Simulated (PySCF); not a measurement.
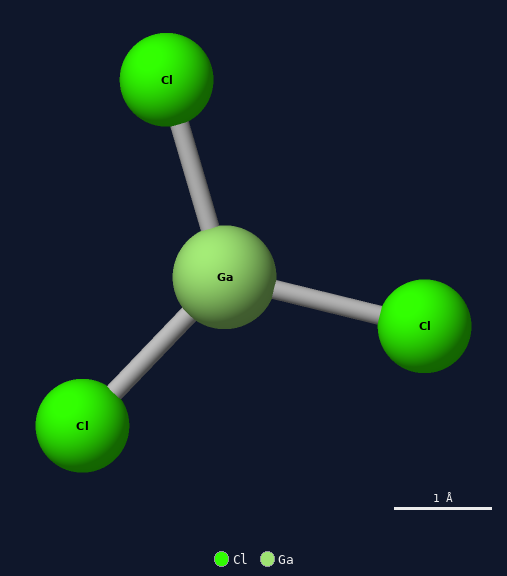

Figure 1. The structure as given in the input (ball-and-stick view, seen on its broad side). Sticks mark near contacts.

# Property calculation, with input and output: GaCl3

System: GaCl3.
Method: BMK/pc-1, RKS (PySCF 2.14.0).

The geometry was optimised with AM05/ccECP-cc-pVTZ.

What the program printed
```
PySCF version 2.14.0

[INPUT] num. atoms = 4
[INPUT] num. electrons = 82
[INPUT] charge = 0
[INPUT] spin (= nelec alpha-beta = 2S) = 0
[INPUT] symmetry False subgroup None
[INPUT] Mole.unit = angstrom
[INPUT] Symbol           X                Y                Z      unit          X                Y                Z       unit  Magmom
[INPUT]  1 Cl     0.835509000000   0.338124000000   1.939585000000 AA    1.578883184609   0.638961756142   3.665284445315 Bohr   0.0
[INPUT]  2 Ga     0.011961000000  -0.052526000000   0.013906000000 AA    0.022603014176  -0.099259754419   0.026278531488 Bohr   0.0
[INPUT]  3 Cl    -0.073384000000  -2.049600000000  -0.723251000000 AA   -0.138675661925  -3.873182664909  -1.366746309318 Bohr   0.0
[INPUT]  4 Cl    -0.726462000000   1.554136000000  -1.174490000000 AA   -1.372814219904   2.936891400327  -2.219464436040 Bohr   0.0

nuclear repulsion = 517.024113965361
number of shells = 12
number of NR pGTOs = 197
number of NR cGTOs = 81
basis = pc-1
ecp = {}

******** <class 'pyscf.df.df_jk.DFRKS'> ********
method = DFRKS
initial guess = minao
damping factor = 0
level_shift factor = 0
DIIS = <class 'pyscf.scf.diis.CDIIS'>
diis_start_cycle = 1
diis_space = 8
diis_damp = 0
SCF conv_tol = 1e-09
SCF conv_tol_grad = None
SCF max_cycles = 50
direct_scf = False
XC library pyscf.dft.libxc version 7.0.0
    S. Lehtola, C. Steigemann, M. J.T. Oliveira, and M. A.L. Marques.,  SoftwareX 7, 1–5 (2018)
XC functionals = hyb_mgga_x_bmk,gga_c_bmk
radial grids:
    Treutler-Ahlrichs [JCP 102, 346 (1995); DOI:10.1063/1.469408] (M4) radial grids

becke partition: Becke, JCP 88, 2547 (1988); DOI:10.1063/1.454033
pruning grids: <function nwchem_prune>
grids dens level: 3
symmetrized grids: False
atomic radii adjust function: <function treutler_atomic_radii_adjust>
small_rho_cutoff = 0
Set gradient conv threshold to 3.16228e-05
Initial guess from minao.
tot grids = 77544
******** <class 'pyscf.df.df.DF'> ********
auxbasis = def2-universal-jkfit
init E= -3303.99075142499
  HOMO = -0.393709700837243  LUMO = -0.0856542597160397  gap/eV = 8.38262
cycle= 1 E= -3304.19150275126  delta_E= -0.201  |g|= 0.486  |ddm|= 1.86
  HOMO = -0.364325246170147  LUMO = -0.103407521484209  gap/eV = 7.09993
cycle= 2 E= -3304.17000446962  delta_E= 0.0215  |g|= 0.566  |ddm|= 1.19
  HOMO = -0.383620465872265  LUMO = -0.0648043685978594  gap/eV = 8.67543
cycle= 3 E= -3304.26876151792  delta_E= -0.0988  |g|= 0.02  |ddm|=  0.6
  HOMO = -0.383252599148681  LUMO = -0.0621833180530114  gap/eV = 8.73674
cycle= 4 E= -3304.26886112999  delta_E= -9.96e-05  |g|= 0.00423  |ddm|= 0.0212
  HOMO = -0.382904872021148  LUMO = -0.0612701424852884  gap/eV = 8.75213
cycle= 5 E= -3304.26886652156  delta_E= -5.39e-06  |g|= 0.00108  |ddm|= 0.00631
  HOMO = -0.383085448665185  LUMO = -0.061498578692476  gap/eV = 8.75082
cycle= 6 E= -3304.26886686086  delta_E= -3.39e-07  |g|= 0.000235  |ddm|= 0.0014
  HOMO = -0.383048046631967  LUMO = -0.0614822058170117  gap/eV = 8.75025
cycle= 7 E= -3304.26886687722  delta_E= -1.64e-08  |g|= 9.68e-06  |ddm|= 0.000294
  HOMO = -0.383048597822943  LUMO = -0.0614802751843597  gap/eV = 8.75032
cycle= 8 E= -3304.26886687723  delta_E= -7.28e-12  |g|= 6.26e-07  |ddm|= 1.82e-05
  HOMO = -0.383048727390874  LUMO = -0.0614804253011818  gap/eV = 8.75032
```

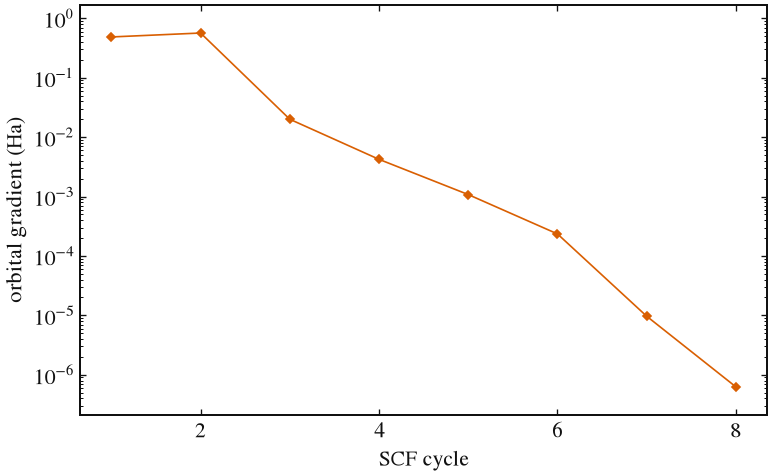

Figure 2. Convergence of the self-consistent field: orbital gradient against the SCF cycle. The residual falls almost steadily, with no more than small rises.

```
Extra cycle  E= -3304.26886687723  delta_E= -1.82e-12  |g|= 4.32e-07  |ddm|= 1.48e-06
converged SCF energy = -3304.26886687723
E = -3304.2688668772 Eh
**** SCF Summaries ****
Total Energy =                       -3304.268866877231630
Nuclear Repulsion Energy =             517.024113965360698
One-electron Energy =                -5620.019378899045478
Two-electron Energy =                 1798.726398056453036
Two-electron Coulomb Energy =         1957.324637153288450
DFT Exchange-Correlation Energy =     -158.598239096835499
HOMO-LUMO gap [eV] =                     8.750319199958575
**** MO energy ****
MO #1   energy= -374.373660504718  occ= 2
MO #2   energy= -102.477832841005  occ= 2
MO #3   energy= -102.477829909399  occ= 2
MO #4   energy= -102.477827783488  occ= 2
MO #5   energy= -46.3969202249431  occ= 2
MO #6   energy= -41.066781241024   occ= 2
MO #7   energy= -41.0638999426067  occ= 2
MO #8   energy= -41.0638995067482  occ= 2
MO #9   energy= -9.70701157599959  occ= 2
MO #10  energy= -9.70700104609885  occ= 2
MO #11  energy= -9.70699800258188  occ= 2
MO #12  energy= -7.40563953536125  occ= 2
MO #13  energy= -7.40563863073885  occ= 2
MO #14  energy= -7.40563697941159  occ= 2
MO #15  energy= -7.40022196102308  occ= 2
MO #16  energy= -7.4002183674005   occ= 2
MO #17  energy= -7.4002144645453   occ= 2
MO #18  energy= -7.39950698003248  occ= 2
MO #19  energy= -7.39950246892797  occ= 2
MO #20  energy= -7.39950080349328  occ= 2
MO #21  energy= -5.75326528120717  occ= 2
MO #22  energy= -4.01774907881653  occ= 2
MO #23  energy= -4.012494377944    occ= 2
MO #24  energy= -4.01249334399321  occ= 2
MO #25  energy= -1.01688717764152  occ= 2
MO #26  energy= -1.01628630254821  occ= 2
MO #27  energy= -1.01628297441048  occ= 2
MO #28  energy= -1.00777553104703  occ= 2
MO #29  energy= -1.00777362172842  occ= 2
MO #30  energy= -0.921313990181025 occ= 2
MO #31  energy= -0.899414245321027 occ= 2
MO #32  energy= -0.899406779286704 occ= 2
MO #33  energy= -0.545738909120027 occ= 2
MO #34  energy= -0.455506609311377 occ= 2
MO #35  energy= -0.455496068644091 occ= 2
MO #36  energy= -0.421533884651775 occ= 2
MO #37  energy= -0.395655529177853 occ= 2
MO #38  energy= -0.395650803600501 occ= 2
MO #39  energy= -0.394625014139992 occ= 2
MO #40  energy= -0.394620077424927 occ= 2
MO #41  energy= -0.383048727390874 occ= 2
MO #42  energy= -0.0614804253011818 occ= 0
MO #43  energy= -0.0412694150672126 occ= 0
MO #44  energy= 0.0870901891968399 occ= 0
MO #45  energy= 0.0871058453547126 occ= 0
MO #46  energy= 0.204298559713408  occ= 0
MO #47  energy= 0.204306063448252  occ= 0
MO #48  energy= 0.234202603214374  occ= 0
MO #49  energy= 0.234702994400625  occ= 0
MO #50  energy= 0.256296252223702  occ= 0
MO #51  energy= 0.256304107066229  occ= 0
MO #52  energy= 0.291766814918226  occ= 0
MO #53  energy= 0.33361499735242   occ= 0
MO #54  energy= 0.333627114340274  occ= 0
MO #55  energy= 0.538367695344216  occ= 0
MO #56  energy= 0.550609210768738  occ= 0
MO #57  energy= 0.550628942058767  occ= 0
MO #58  energy= 0.556070506715649  occ= 0
MO #59  energy= 0.556081530527538  occ= 0
MO #60  energy= 0.608299503008565  occ= 0
MO #61  energy= 0.627721548281884  occ= 0
MO #62  energy= 0.656341358343502  occ= 0
MO #63  energy= 0.656376496007611  occ= 0
MO #64  energy= 0.743875292296443  occ= 0
MO #65  energy= 0.757058921164371  occ= 0
MO #66  energy= 0.757062807418586  occ= 0
MO #67  energy= 0.761741779282237  occ= 0
MO #68  energy= 0.765706079918773  occ= 0
MO #69  energy= 0.765726589036437  occ= 0
MO #70  energy= 0.797928399804961  occ= 0
MO #71  energy= 0.820779301776831  occ= 0
MO #72  energy= 0.862389820462316  occ= 0
MO #73  energy= 0.887370969717255  occ= 0
MO #74  energy= 0.887399696494984  occ= 0
MO #75  energy= 0.912801104559816  occ= 0
MO #76  energy= 0.912828735636423  occ= 0
MO #77  energy= 1.06247253262328   occ= 0
MO #78  energy= 1.06252220247931   occ= 0
MO #79  energy= 1.24255642046126   occ= 0
MO #80  energy= 1.24257866217732   occ= 0
MO #81  energy= 1.31667106585102   occ= 0
 ** Mulliken pop on meta-lowdin orthogonal AOs  **
 ** Mulliken pop  **
pop of  0 Cl 1s           2.00000
pop of  0 Cl 2s           1.99980
pop of  0 Cl 3s           1.83993
pop of  0 Cl 4s           0.00091
pop of  0 Cl 2px          1.99995
pop of  0 Cl 2py          1.99995
pop of  0 Cl 2pz          1.99993
pop of  0 Cl 3px          1.84215
pop of  0 Cl 3py          1.91895
pop of  0 Cl 3pz          1.62844
pop of  0 Cl 4px          0.00041
pop of  0 Cl 4py          0.00059
pop of  0 Cl 4pz          0.00063
pop of  0 Cl 3dxy         0.00050
pop of  0 Cl 3dyz         0.00218
pop of  0 Cl 3dz^2        0.00464
pop of  0 Cl 3dxz         0.00347
pop of  0 Cl 3dx2-y2      0.00052
pop of  1 Ga 1s           1.99999
pop of  1 Ga 2s           1.99990
pop of  1 Ga 3s           1.99677
pop of  1 Ga 4s           0.86103
pop of  1 Ga 5s           0.01585
pop of  1 Ga 2px          2.00000
pop of  1 Ga 2py          2.00000
pop of  1 Ga 2pz          2.00000
pop of  1 Ga 3px          1.99970
pop of  1 Ga 3py          1.99969
pop of  1 Ga 3pz          1.99969
pop of  1 Ga 4px          0.34676
pop of  1 Ga 4py          0.50526
pop of  1 Ga 4pz          0.47472
pop of  1 Ga 5px          0.00713
pop of  1 Ga 5py          0.02132
pop of  1 Ga 5pz          0.01859
pop of  1 Ga 3dxy         1.99945
pop of  1 Ga 3dyz         1.99923
pop of  1 Ga 3dz^2        1.99927
pop of  1 Ga 3dxz         1.99890
pop of  1 Ga 3dx2-y2      1.99871
pop of  1 Ga 4dxy         0.00643
pop of  1 Ga 4dyz         0.00757
pop of  1 Ga 4dz^2        0.00679
pop of  1 Ga 4dxz         0.00429
pop of  1 Ga 4dx2-y2      0.00415
pop of  2 Cl 1s           2.00000
pop of  2 Cl 2s           1.99980
pop of  2 Cl 3s           1.83992
pop of  2 Cl 4s           0.00091
pop of  2 Cl 2px          1.99995
pop of  2 Cl 2py          1.99993
pop of  2 Cl 2pz          1.99995
pop of  2 Cl 3px          1.89569
pop of  2 Cl 3py          1.61280
pop of  2 Cl 3pz          1.88104
pop of  2 Cl 4px          0.00039
pop of  2 Cl 4py          0.00067
pop of  2 Cl 4pz          0.00056
pop of  2 Cl 3dxy         0.00206
pop of  2 Cl 3dyz         0.00347
pop of  2 Cl 3dz^2        0.00148
pop of  2 Cl 3dxz         0.00030
pop of  2 Cl 3dx2-y2      0.00402
pop of  3 Cl 1s           2.00000
pop of  3 Cl 2s           1.99980
pop of  3 Cl 3s           1.83992
pop of  3 Cl 4s           0.00091
pop of  3 Cl 2px          1.99995
pop of  3 Cl 2py          1.99994
pop of  3 Cl 2pz          1.99995
pop of  3 Cl 3px          1.85274
pop of  3 Cl 3py          1.72510
pop of  3 Cl 3pz          1.81171
pop of  3 Cl 4px          0.00040
pop of  3 Cl 4py          0.00064
pop of  3 Cl 4pz          0.00058
pop of  3 Cl 3dxy         0.00237
pop of  3 Cl 3dyz         0.00416
pop of  3 Cl 3dz^2        0.00144
pop of  3 Cl 3dxz         0.00132
pop of  3 Cl 3dx2-y2      0.00201
 ** Mulliken atomic charges  **
charge of    0Cl =     -0.24294
charge of    1Ga =      0.72883
charge of    2Cl =     -0.24293
charge of    3Cl =     -0.24295
Dipole moment(X, Y, Z, Debye):  0.00042, -0.00047, -0.00021
Traceless quadrupole moment (Debye*A):

IAO charges [-0.2703  0.8109 -0.2703 -0.2703]
```

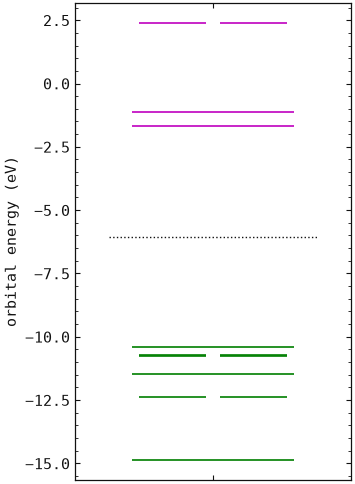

Figure 3. Orbital energies near the frontier; the dotted line parts filled from empty levels, and levels within 0.02 eV of each other stand side by side. Highest filled −10.42 eV, lowest empty −1.67 eV, 8.75 eV apart.

This output came from the following input.

Input file (input.py)
```python
import numpy
from pyscf import gto, scf, dft, lo

molecule = gto.M(
    atom=[
    ('Cl', (0.835509, 0.338124, 1.939585)),
    ('Ga', (0.011961, -0.052526, 0.013906)),
    ('Cl', (-0.073384, -2.049600, -0.723251)),
    ('Cl', (-0.726462, 1.554136, -1.174490)),
],
    verbose=4,
    max_memory=1860,
    basis='pc-1',
)

mf = dft.RKS(molecule)
mf.xc = 'hyb_mgga_x_bmk,gga_c_bmk'
mf = mf.density_fit(auxbasis='def2-universal-jkfit')
mf.kernel()

e_final = mf.e_tot
print('E = %.10f Eh' % e_final)
mf.analyze()
quad = mf.quad_moment()
occ = mf.mo_coeff[:, mf.mo_occ > 0]
iaos = lo.vec_lowdin(lo.iao.iao(molecule, occ), mf.get_ovlp())
c = iaos.T @ mf.get_ovlp() @ occ
pop_iao, q_iao = scf.hf.mulliken_pop(lo.iao.reference_mol(molecule), (c * mf.mo_occ[mf.mo_occ > 0]) @ c.T, numpy.eye(c.shape[0]), verbose=0)
print('IAO charges', numpy.round(q_iao, 4))
```

Launch command:
```bash
OMP_NUM_THREADS=1 python input.py
```

Key numbers

| quantity | value |
| --- | --- |
| outcome | converged |
| total energy | −3304.268867 hartree |
| basis functions | 81 |
| HOMO | −10.42 eV |
| LUMO | −1.67 eV |
| dipole moment | 0.00 D |
| hardware | 1 thread of Intel Xeon @ 2.70GHz, 189 GiB of memory available, shared host |
| wall time | 12 s |
| peak memory | 0.39 GiB |
